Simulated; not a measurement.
# Charge state 0 of C_N in AlN (P6_3mc)

Wanted: the geometry of C_N at charge 0 in AlN (P6_3mc), and the states that it brings. We take a cell of 72 host atoms with 1 N taken out and 1 C put in.

Calculated with an electronic-structure code; plane-wave PAW DFT, r2SCAN and PBEsol; relaxation and single points of a defect supercell.

## Step 1: Set-up

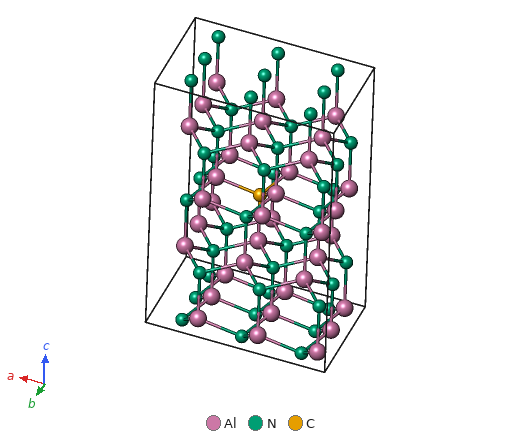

Start, viewed from a free direction; aluminium pink, nitrogen teal, carbon orange. Some periodic images of atoms are drawn too.

The cell holds 72 atoms: 36 Al, 35 N and 1 C. Cell: a = 9.320 Å, b = 9.320 Å, c = 9.957 Å, α = 90.0°, β = 90.0°, γ = 120.0°. It derives from AlN (space group P6_3mc). Nearest the centre at fractional (0.556, 0.444, 0.440): C35 at 0.00 Å, Al26 at 1.89 Å, Al58 at 1.89 Å, Al34 at 1.89 Å, Al33 at 1.90 Å, N32 at 3.07 Å, N28 at 3.07 Å, N64 at 3.07 Å.

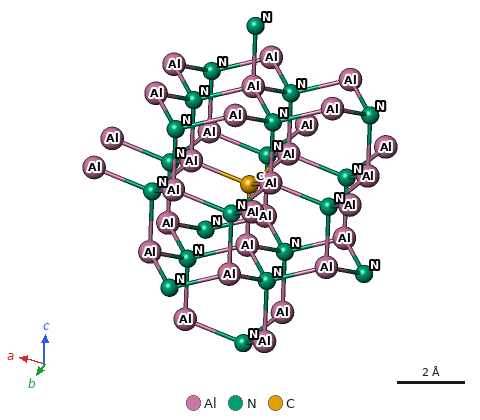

The atoms within 5 Å of the centre.

Structure file:

```xyz
72
Lattice="9.3201 0.0000 0.0000 -4.6600 8.0714 0.0000 0.0000 0.0000 9.9571" Properties=species:S:1:pos:R:3 pbc="T T T"
Al    1.5533    0.8968    2.4853
Al    0.0000    1.7937    4.9746
N     1.5533    0.8968    4.3851
N     0.0000    1.7937    1.8958
Al    1.5533    0.8968    7.4639
Al    0.0000    1.7937    9.9532
N     1.5533    0.8968    9.3637
N     0.0000    1.7937    6.8744
Al    0.0000    3.5873    2.4853
Al   -1.5533    4.4841    4.9746
N     0.0000    3.5873    4.3851
N    -1.5533    4.4841    1.8958
Al    0.0000    3.5873    7.4639
Al   -1.5533    4.4841    9.9532
N     0.0000    3.5873    9.3637
N    -1.5533    4.4841    6.8744
Al   -1.5533    6.2778    2.4853
Al   -3.1067    7.1746    4.9746
N    -1.5533    6.2778    4.3851
N    -3.1067    7.1746    1.8958
Al   -1.5533    6.2778    7.4639
Al   -3.1067    7.1746    9.9532
N    -1.5533    6.2778    9.3637
N    -3.1067    7.1746    6.8744
Al    4.6600    0.8968    2.4853
Al    3.1067    1.7937    4.9746
N     4.6600    0.8968    4.3851
N     3.1067    1.7937    1.8958
Al    4.6600    0.8968    7.4639
Al    3.1067    1.7937    9.9532
N     4.6600    0.8968    9.3637
N     3.1067    1.7937    6.8744
Al    3.1067    3.5873    2.4853
Al    1.5533    4.4841    4.9746
C     3.1067    3.5873    4.3851
N     1.5533    4.4841    1.8958
Al    3.1067    3.5873    7.4639
Al    1.5533    4.4841    9.9532
N     3.1067    3.5873    9.3637
N     1.5533    4.4841    6.8744
Al    1.5533    6.2778    2.4853
Al    0.0000    7.1746    4.9746
N     1.5533    6.2778    4.3851
N     0.0000    7.1746    1.8958
Al    1.5533    6.2778    7.4639
Al    0.0000    7.1746    9.9532
N     1.5533    6.2778    9.3637
N     0.0000    7.1746    6.8744
Al    7.7667    0.8968    2.4853
Al    6.2134    1.7937    4.9746
N     7.7667    0.8968    4.3851
N     6.2134    1.7937    1.8958
Al    7.7667    0.8968    7.4639
Al    6.2134    1.7937    9.9532
N     7.7667    0.8968    9.3637
N     6.2134    1.7937    6.8744
Al    6.2134    3.5873    2.4853
Al    4.6600    4.4841    4.9746
N     6.2134    3.5873    4.3851
N     4.6600    4.4841    1.8958
Al    6.2134    3.5873    7.4639
Al    4.6600    4.4841    9.9532
N     6.2134    3.5873    9.3637
N     4.6600    4.4841    6.8744
Al    4.6600    6.2778    2.4853
Al    3.1067    7.1746    4.9746
N     4.6600    6.2778    4.3851
N     3.1067    7.1746    1.8958
Al    4.6600    6.2778    7.4639
Al    3.1067    7.1746    9.9532
N     4.6600    6.2778    9.3637
N     3.1067    7.1746    6.8744
```

Known beforehand: the electronic dielectric constant, (4.48, 4.48, 4.71), and the static one, (8.13, 8.13, 9.66), from a response run on this crystal (DFPT, PBEsol) at that run's own cell.

The cell's shortest repeat is 9.3 Å.

The total moment is held at 1 μB.

## Step 2: Relaxation, r2SCAN

Each atom starts 0.05 Å or so off its site in a random direction: a symmetric start keeps its symmetry, and would miss off-centre moves and Jahn–Teller distortions. Forces are taken at one point at (¼, ¼, ¼). The electron count is odd, so at least one spin is unpaired; this run locks the moment at 1 μB.

Contents of q0_M1.relax/input.yaml:

```yaml
crystal:
  lattice:
    - [9.32008818, 9.0e-08, 0.0]
    - [-4.66004417, 8.07143309, 0.0]
    - [0.0, 0.0, 9.95712071]
  atoms:
    - { symbol: Al, position: [0.22222222, 0.11111111, 0.24960226] }
    - { symbol: Al, position: [0.11111111, 0.22222222, 0.49960226] }
    - { symbol: "N", position: [0.22222222, 0.11111111, 0.44039774] }
    - { symbol: "N", position: [0.11111111, 0.22222222, 0.19039774] }
    - { symbol: Al, position: [0.22222222, 0.11111111, 0.74960226] }
    - { symbol: Al, position: [0.11111111, 0.22222222, 0.99960226] }
    - { symbol: "N", position: [0.22222222, 0.11111111, 0.94039774] }
    - { symbol: "N", position: [0.11111111, 0.22222222, 0.69039774] }
    - { symbol: Al, position: [0.22222222, 0.44444444, 0.24960226] }
    - { symbol: Al, position: [0.11111111, 0.55555556, 0.49960226] }
    - { symbol: "N", position: [0.22222222, 0.44444444, 0.44039774] }
    - { symbol: "N", position: [0.11111111, 0.55555556, 0.19039774] }
    - { symbol: Al, position: [0.22222222, 0.44444444, 0.74960226] }
    - { symbol: Al, position: [0.11111111, 0.55555556, 0.99960226] }
    - { symbol: "N", position: [0.22222222, 0.44444444, 0.94039774] }
    - { symbol: "N", position: [0.11111111, 0.55555556, 0.69039774] }
    - { symbol: Al, position: [0.22222222, 0.77777778, 0.24960226] }
    - { symbol: Al, position: [0.11111111, 0.88888889, 0.49960226] }
    - { symbol: "N", position: [0.22222222, 0.77777778, 0.44039774] }
    - { symbol: "N", position: [0.11111111, 0.88888889, 0.19039774] }
    - { symbol: Al, position: [0.22222222, 0.77777778, 0.74960226] }
    - { symbol: Al, position: [0.11111111, 0.88888889, 0.99960226] }
    - { symbol: "N", position: [0.22222222, 0.77777778, 0.94039774] }
    - { symbol: "N", position: [0.11111111, 0.88888889, 0.69039774] }
    - { symbol: Al, position: [0.55555556, 0.11111111, 0.24960226] }
    - { symbol: Al, position: [0.44444444, 0.22222222, 0.49960226] }
    - { symbol: "N", position: [0.55555556, 0.11111111, 0.44039774] }
    - { symbol: "N", position: [0.44444444, 0.22222222, 0.19039774] }
    - { symbol: Al, position: [0.55555556, 0.11111111, 0.74960226] }
    - { symbol: Al, position: [0.44444444, 0.22222222, 0.99960226] }
    - { symbol: "N", position: [0.55555556, 0.11111111, 0.94039774] }
    - { symbol: "N", position: [0.44444444, 0.22222222, 0.69039774] }
    - { symbol: Al, position: [0.55555556, 0.44444444, 0.24960226] }
    - { symbol: Al, position: [0.44444444, 0.55555556, 0.49960226] }
    - { symbol: C, position: [0.55555556, 0.44444444, 0.44039774] }
    - { symbol: "N", position: [0.44444444, 0.55555556, 0.19039774] }
    - { symbol: Al, position: [0.55555556, 0.44444444, 0.74960226] }
    - { symbol: Al, position: [0.44444444, 0.55555556, 0.99960226] }
    - { symbol: "N", position: [0.55555556, 0.44444444, 0.94039774] }
    - { symbol: "N", position: [0.44444444, 0.55555556, 0.69039774] }
    - { symbol: Al, position: [0.55555556, 0.77777778, 0.24960226] }
    - { symbol: Al, position: [0.44444444, 0.88888889, 0.49960226] }
    - { symbol: "N", position: [0.55555556, 0.77777778, 0.44039774] }
    - { symbol: "N", position: [0.44444444, 0.88888889, 0.19039774] }
    - { symbol: Al, position: [0.55555556, 0.77777778, 0.74960226] }
    - { symbol: Al, position: [0.44444444, 0.88888889, 0.99960226] }
    - { symbol: "N", position: [0.55555556, 0.77777778, 0.94039774] }
    - { symbol: "N", position: [0.44444444, 0.88888889, 0.69039774] }
    - { symbol: Al, position: [0.88888889, 0.11111111, 0.24960226] }
    - { symbol: Al, position: [0.77777778, 0.22222222, 0.49960226] }
    - { symbol: "N", position: [0.88888889, 0.11111111, 0.44039774] }
    - { symbol: "N", position: [0.77777778, 0.22222222, 0.19039774] }
    - { symbol: Al, position: [0.88888889, 0.11111111, 0.74960226] }
    - { symbol: Al, position: [0.77777778, 0.22222222, 0.99960226] }
    - { symbol: "N", position: [0.88888889, 0.11111111, 0.94039774] }
    - { symbol: "N", position: [0.77777778, 0.22222222, 0.69039774] }
    - { symbol: Al, position: [0.88888889, 0.44444444, 0.24960226] }
    - { symbol: Al, position: [0.77777778, 0.55555556, 0.49960226] }
    - { symbol: "N", position: [0.88888889, 0.44444444, 0.44039774] }
    - { symbol: "N", position: [0.77777778, 0.55555556, 0.19039774] }
    - { symbol: Al, position: [0.88888889, 0.44444444, 0.74960226] }
    - { symbol: Al, position: [0.77777778, 0.55555556, 0.99960226] }
    - { symbol: "N", position: [0.88888889, 0.44444444, 0.94039774] }
    - { symbol: "N", position: [0.77777778, 0.55555556, 0.69039774] }
    - { symbol: Al, position: [0.88888889, 0.77777778, 0.24960226] }
    - { symbol: Al, position: [0.77777778, 0.88888889, 0.49960226] }
    - { symbol: "N", position: [0.88888889, 0.77777778, 0.44039774] }
    - { symbol: "N", position: [0.77777778, 0.88888889, 0.19039774] }
    - { symbol: Al, position: [0.88888889, 0.77777778, 0.74960226] }
    - { symbol: Al, position: [0.77777778, 0.88888889, 0.99960226] }
    - { symbol: "N", position: [0.88888889, 0.77777778, 0.94039774] }
    - { symbol: "N", position: [0.77777778, 0.88888889, 0.69039774] }
  host:
    repeats: [3, 3, 2]
    atoms:
      - { symbol: Al, position: [0.66666667, 0.33333333, 0.49920451] }
      - { symbol: Al, position: [0.33333333, 0.66666667, 0.99920451] }
      - { symbol: "N", position: [0.66666667, 0.33333333, 0.88079549] }
      - { symbol: "N", position: [0.33333333, 0.66666667, 0.38079549] }
basis:
  ecutwfc: 500
  xc_grid: 2
hamiltonian:
  xc: r2scan
kpoints:
  mp_grid: { grid: [1, 1, 1], shift: [0.25, 0.25, 0.25] }
magnetization:
  spin_polarized: true
  initial_magnetization: 1
  spin_locking: { lock_magnetization: hard }
scf:
  occupations: { method: fixed }
  max_iter: 100
output:
  forces: true
  charged_corrections:
    epsilon: [4.48, 4.48, 4.71]
    static_epsilon: [8.13, 8.13, 9.66]
    defect_position: [0.555556, 0.444444, 0.440398]
relax:
  f_tol: 0.02
  max_steps: 80
  random_displacement: { amplitude: 0.05, seed: 5747 }
checkpoint:
  write: "../q0_M1.relax.run"
  compress: false
  write_wavefunctions: true
  write_every: 100000
```

On the command line:

```
> dft run input.yaml --threads 4 --pin off --max-ram 7536MiB --backend cpu --events-out ev --progress --plain --runs-dir out
```

Numbers of over 12 decimals in the logs are rounded to 6 here.

Output:

```text
[... repeated set-up lines and file paths are left out, and long positions are rounded to six places ...]
Warning: This run holds its total moment fixed (magnetization.spin_locking.lock_magnetization: hard) and mixes its density by anderson or broyden (scf.mixing.algorithm, typed or taken by auto). [...]
Engine: dft, aarch64-unknown-linux-gnu
Pseudopotentials: kind: paw
Pseudopotential: Al, paw, valence charge 3, recommended cutoff 500 eV (meta_gga), Al.paw
Pseudopotential: N, paw, valence charge 5, recommended cutoff 500 eV (meta_gga), N.paw
Pseudopotential: C, paw, valence charge 4, recommended cutoff 500 eV (meta_gga), C.paw
Functional definition: r2SCAN
  parameter k0 = 0.174
  parameter k1 = 0.065
  parameter a1 = 4.9479
  exchange = r2scan_x(k0 = k0, k1 = k1, a1 = a1)
  correlation = r2scan_c
Crystal: 72 atoms, lattice volume = 749.039 Å³
Basis set: ecut = 500 eV, 18913 PW (Γ), exchange–correlation on 144×144×150 points (8 copies of the dense FFT grid, shifted against one another)
Bands: 216, of which v1, the nominal top of the filled ones, is band 144 counted from 1 (143 counted from 0)
Symmetry: 1 space group operations
k-points: 1
Non-local potential: Al, projectors of the file, l = 0: 2, l = 1: 2, l = 2: 1
Non-local potential: N, projectors of the file, l = 0: 2, l = 1: 2, l = 2: 1
Non-local potential: C, projectors of the file, l = 0: 2, l = 1: 2, l = 2: 1
PAW form: soft (Blöchl's): semilocal exchange-correlation on the pseudo side does not see the compensation charge
PAW frozen core: Al, regenerated for the run's functional (the file was generated under x = pbe(κ = 0.804, μ = 0.219515), c = pbe(β = 0.066725))
PAW frozen core: N, regenerated for the run's functional (the file was generated under x = pbe(κ = 0.804, μ = 0.219515), c = pbe(β = 0.066725))
PAW frozen core: C, regenerated for the run's functional (the file was generated under x = pbe(κ = 0.804, μ = 0.219515), c = pbe(β = 0.066725))
PAW one-centre angular grid: Al, 302 points (default); XC on 160 Gauss nodes
PAW one-centre angular grid: N, 302 points (default); XC on 160 Gauss nodes
PAW one-centre angular grid: C, 302 points (default); XC on 239 of its mesh's 2573 points in the sphere
Initial density: superposition of atomic densities (chi_scale 0.1, normalization cell, long waves kept (reshape's long-wave potential 0.24 eV rms))
Starting moments: Σ|m| = 1 μB on 72 of 72 sites
Initial wavefunctions: pseudopotential atomic-orbital guess
Functional: x = r2scan, c = r2scan; τ floored in thin density (d = 2e-4 eV/Å³)
SCF iter   1: F=—  HF=-33324.134417 eV  |F-HF|=—  |Δ(HF+E_count)|=         —  Δρ=6.79e-2 (↑6.79e-2 ↓6.66e-2)  dr2=1.75e2  dr2_τ=5.12e0  dr2_m=2.71e-2  M=1.000 μB ∫|m|=1.001 μB  β_m=1.20  ethr=3.10e-3  ⟨swp⟩=6.0  Hψ=1492  notcnv=0  defer=132
preconditioner: auto → Resta (q_TF=auto, 2.325 Å⁻¹)  ε∞=3.3  [insulator: Δε(μ)=0.086 eV  Ē_g=15.143 eV  n_scr=156 (ndim 8)  ℏωp=23.0 eV  f_vac=0.000  ε∞_Penn≈3.3]
spin=Collinear: Resta preconditioning applied to the charge; magnetization (m = ρ↑ − ρ↓) channel mixes plain (no charge-response kernel on spin).
SCF iter   2: F=—  HF=-33289.922593 eV  |F-HF|=—  |Δ(HF+E_count)|=    3.42e1  Δρ=3.52e-2 (↑3.52e-2 ↓3.50e-2)  dr2=4.79e1  dr2_τ=4.39e-1  dr2_m=4.23e-2  M=1.000 μB ∫|m|=1.167 μB  β_m=1.20  ethr=3.10e-3  ⟨swp⟩=3.0  Hψ=752  notcnv=0  defer=140  κ⁻¹=1.0e0(r=1)
SCF iter   3: F=—  HF=-33285.101060 eV  |F-HF|=—  |Δ(HF+E_count)|=    4.82e0  Δρ=1.83e-2 (↑1.75e-2 ↓1.83e-2)  dr2=6.18e0  dr2_τ=6.83e-2  dr2_m=6.24e-2  M=1.000 μB ∫|m|=1.237 μB  β_m=1.20  ethr=3.10e-3  ⟨swp⟩=3.5  Hψ=834  notcnv=0  defer=136  κ⁻¹=7.5e-2(r=2)
SCF iter   4: F=—  HF=-33285.855967 eV  |F-HF|=—  |Δ(HF+E_count)|=   7.55e-1  Δρ=1.26e-2 (↑1.26e-2 ↓1.25e-2)  dr2=2.58e0  dr2_τ=3.54e-2  dr2_m=1.91e-3  M=1.000 μB ∫|m|=1.189 μB  β_m=1.20  ethr=2.15e-3  ⟨swp⟩=2.0  Hψ=675  notcnv=0  defer=139  κ⁻¹=7.5e-3(r=3)
[...]
relax step   4: F+E_penalty+E_count = -33288.18958057 eV  Δ(F+E_penalty+E_count) = -3.230e-1 eV  max|allowed force component| = 4.361e-1 eV/Å  Δτ_max = 0.1747 Å  (8 SCF iters, dr2 threshold 1.00e-4 eV, accepted)
[...]
relax step   6: F+E_penalty+E_count = -33288.20258124 eV  Δ(F+E_penalty+E_count) = -3.507e-4 eV  max|allowed force component| = 1.176e-2 eV/Å  Δτ_max = 0.0019 Å  (7 SCF iters, accepted)
NSCF: frozen V_eff on 1 k-points
[...]
SCF 7 converged in 2 iterations: F = -33288.202581 eV  dr2 = 1.63e-8
NSCF: frozen V_eff on 1 k-points
[...]
SCF converged after 2 iterations
Stability not checked: this state was not tested for a lower state beside it, because the mixer in use, unlike msr1, does not test its closes by its own steps (another_mixer; see scf.mixing.algorithm and scf.lower_state_search)
Magnetization: 1.0000 μB (144.0000 up, 143.0000 down)
Absolute magnetization: 1.1678 μB (∫|ρ↑−ρ↓|, with the PAW one-centre terms)
Spin contamination: 0.0060 ħ² per cell (⟨S²⟩ above its minimum at these occupations)
Per-site moments (μB) at R_I (Å): [(-3.888751512130723e-5, 0.776552), (-6.054370425751897e-6, 0.778291), (-0.00175685, 0.769787), [... 69 left out ...]
Free energy (F): -33288.202581 eV
Harris-Foulkes:  -33288.202581 eV  (|F-HF|=3.65e-9)
Internal energy: -33288.202581 eV  (E = F + TS)
E sigma→0 (E₀):  -33288.202581 eV
Fermi energy:    7.213510 (↑ 7.056556, ↓ 7.213510) eV
--- Per-component energies (eV) ---
  E_band       = 417.959122
  E_kinetic    = 5740.112568
  E_local      = -7967.272896  (includes V_loc(G=0)·N_el)
  E_nonlocal   = 1938.852064
  E_hartree    = 2792.095304
  E_xc         = -3548.368714
  E_vxc        = -4272.643051  (∫ρ·V_xc dr)
  E_paw        = -21660.812919  (= ΣΔE_a)
  E_vpaw       = -833.955643  (= ΣTr[D̂ρ^β])
  E_aug_tail   = 0.000665  (compensation charges beyond the density's cutoff)
  E_vtau       = 228.674698  (kinetic-family band-sum trace: ∫τ·v_τ [+ j·A + Jᵃ·Aᵃ] dr)
  E_ewald      = -10579.585228
  E_core_change = -3.223424  (= ΣΔE_core)
  E_smearing   = -0.000000  (= −TS)
  E_closure    = -0.000000  (closes the sum)
  Σ components = -33288.202581   (vs F -33288.202581, Δ=0.00e0)
--- Forces (eV/Å), atoms counted from 1 ---
  atom   1  Al     0.00305427    -0.00027963     0.00510569
  atom   2  Al    -0.00186194     0.00038566     0.00254175
  [... 23 atoms left out ...]
  atom  26  Al     0.00152527     0.00998193     0.01210166
  [... 1 atom left out ...]
  atom  28  N      0.00032360     0.00087242     0.00375821
  [... 3 atoms left out ...]
  atom  32  N     -0.00057133    -0.00038564    -0.00125994
  atom  33  Al     0.00082292     0.00642384    -0.00764004
  atom  34  Al     0.00151131     0.00030410    -0.00299998
  atom  35  C     -0.00181532    -0.00668344    -0.00408472
  [... 4 atoms left out ...]
  atom  40  N      0.00230674     0.00089801    -0.00130815
  [... 17 atoms left out ...]
  atom  58  Al    -0.00103889    -0.00251921     0.00504172
  [... 1 atom left out ...]
  atom  60  N     -0.00070965    -0.00219923     0.00292693
  [... 3 atoms left out ...]
  atom  64  N     -0.00246705    -0.00103897    -0.00271226
  [... 8 atoms left out ...]
  max |Σ_I F_I| component: 2.47e-2 eV/Å
--- Band table (eV) ---
  k-point 0 ↑: bands = ["-8.7545", "-8.4453", "-8.4187", "-8.2997", [... 208 left out ...] "17.7468", "17.8101", "17.8240", "17.8793"]
  k-point 0 ↓: bands = ["-8.7442", "-8.4381", "-8.4027", "-8.2866", [... 208 left out ...] "17.7666", "17.8277", "17.8436", "17.9305"]
--- Relaxed structure (6 steps of the walk, 6 accepted, 0 SCFs on fresh bases) ---
  F+E_penalty+E_count = -33288.20258124 eV   max|allowed force component| = 1.176e-2 eV/Å
  atoms:
    - { symbol: Al, position: [0.222086, 0.110206, 0.249177] }
    - { symbol: Al, position: [0.111119, 0.223084, 0.499867] }
    [... 23 atoms left out ...]
    - { symbol: Al, position: [0.437505, 0.214723, 0.497436] }
    [... 1 atom left out ...]
    - { symbol: N, position: [0.444341, 0.218698, 0.188061] }
    [... 3 atoms left out ...]
    - { symbol: N, position: [0.444123, 0.221851, 0.689624] }
    - { symbol: Al, position: [0.559947, 0.440334, 0.244630] }
    - { symbol: Al, position: [0.440882, 0.559752, 0.506334] }
    - { symbol: C, position: [0.554387, 0.446980, 0.445684] }
    [... 4 atoms left out ...]
    - { symbol: N, position: [0.442945, 0.557879, 0.695897] }
    [... 17 atoms left out ...]
    - { symbol: Al, position: [0.786151, 0.563256, 0.497901] }
    [... 1 atom left out ...]
    - { symbol: N, position: [0.781777, 0.556252, 0.188181] }
    [... 3 atoms left out ...]
    - { symbol: N, position: [0.779266, 0.556857, 0.690042] }
    [... 8 atoms left out ...]
```

Elapsed: 3.4 min, on 4 threads of Arm Neoverse V1, shared host; peak memory 2.7 GiB.

Step by step:

```
step  energy less that of the first step (eV)  largest force component (eV/Å)
   1                                   0.0000                          2.0695
   2                                  -1.5214                          1.0284
   3                                  -1.7709                          1.8911
   4                                  -2.0939                          0.4361
   5                                  -2.1066                          0.0304
   6                                  -2.1069                          0.0118
```

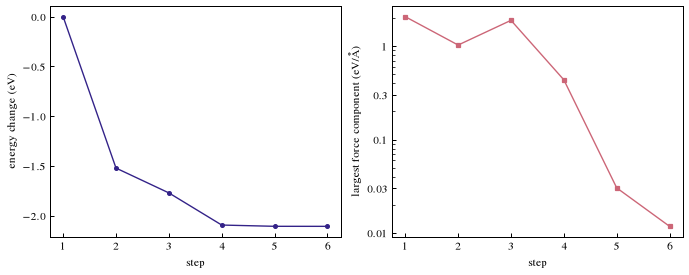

Energy and largest force along the relaxation.

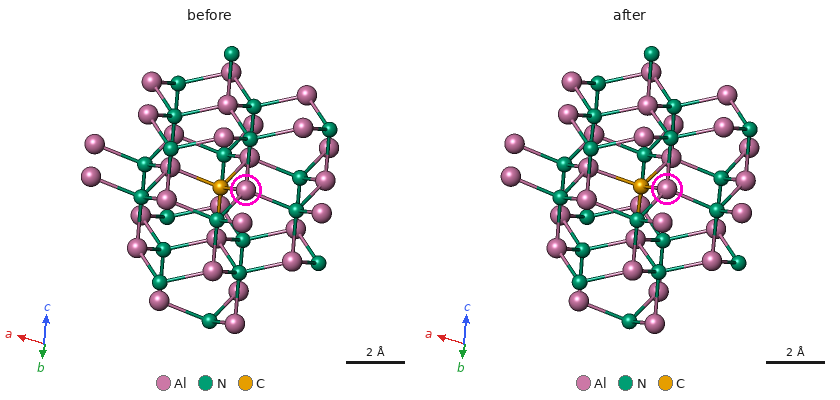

Before and after: the atoms that start within 5 Å of the centre. Al34, which moves most, is ringed if it is among them.

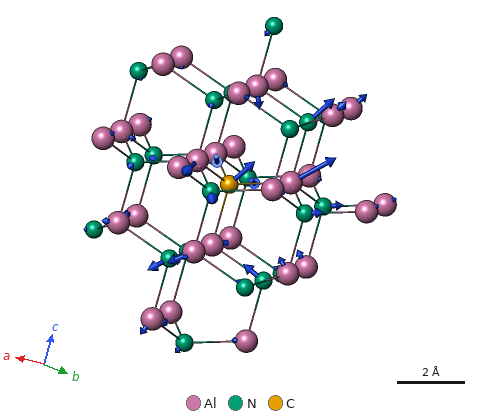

Displacements in the relaxation from the typed sites near the centre, exaggerated, the mean shift taken out; the longest in the cell stands for 0.09 Å.

The atoms that moved most (Å, from the sites as typed, ahead of the random displacement, the mean shift of all atoms taken out):

```csv
atom,dx,dy,dz,length
Al34,-0.056,0.031,0.064,0.091
Al33,0.057,-0.036,-0.052,0.085
Al26,-0.033,-0.063,-0.025,0.075
Al58,0.039,0.060,-0.020,0.074
N40,-0.028,0.016,0.052,0.061
C35,-0.026,0.018,0.050,0.059
N3,-0.032,-0.026,-0.013,0.043
N67,0.007,0.040,-0.013,0.042
```

The largest force component ends at 0.0118 eV/Å, within the tolerance of 0.02 eV/Å. The energy fell by 2.11 eV, counted from the randomly displaced start.

Neighbours of C35 at the end:

```csv
atom,distance (Å)
Al34,1.924
Al58,1.942
Al26,1.944
Al33,2.004
Al37,3.002
N32,3.034
N64,3.036
N36,3.057
N40,3.070
N43,3.103
N11,3.106
```

(Continued in part 2 of 2.)

[Logs are printed without paths, hosts, clocks, repeated set-up lines and the standing remarks that a program may print on its own settings, such as how far it seeks lower states.]

[Hosts, paths, dates, database ids (printed as entryN), source tags and the programs' standing remarks are cut or masked in the printed files.]

[A defect's name tells the site on which it was built; relaxed atoms can leave that site.]

[For some hosts the program warned that the k-mesh of the response run may be too coarse for force constants and the static dielectric constant; such warnings are not shown here.]
